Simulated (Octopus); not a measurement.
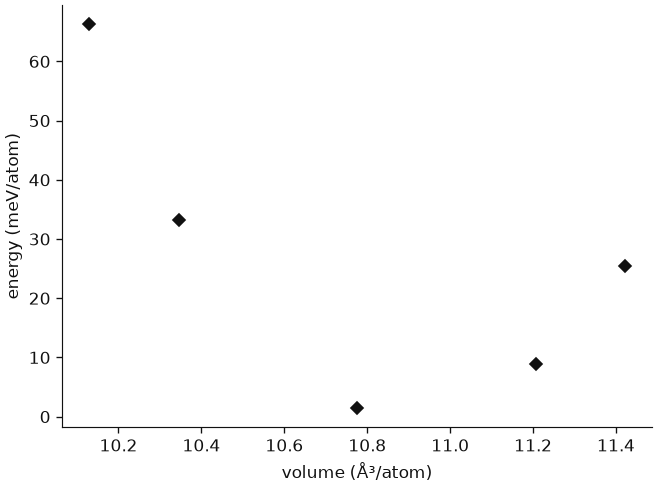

The picture above shows the energy against volume for TaN, space group P-6m2 (No. 187).

Cell as given: a = 2.938 Å, b = 2.938 Å, c = 2.883 Å, α = 90.00°, β = 90.00°, γ = 120.00°; 2 atoms.

Calculation (Octopus 16.4): DFT on a real-space grid with pseudopotentials, no spin polarisation; energies at scaled volumes of the given cell, shape and fractions fixed, counted from the fit's minimum, third-order Birch-Murnaghan fit. Level: PBE.

k mesh 10×10×9; occupations Fermi–Dirac; smearing width 0.05 eV; potentials pseudodojo_pbe; program settings grid points 24,24,24.

The points at volume 10.56 Å³/atom and 10.99 Å³/atom are left out of the plot. What values does the calculation give there?

```csv
volume (Å³/atom),energy (meV/atom)
10.56,12.62
10.99,0.77
```

Limits of the calculation: shape and atomic fractions are frozen while scaling, which makes layered, chain and framework solids too stiff.

Run times: 8 timed runs behind this (PBE equation of state; inputs of 2 atoms) took 5.5 to 41 min of wall time each (median 5.9 min), on one thread of Arm Neoverse V1. The hosts were shared, so the times are rough.
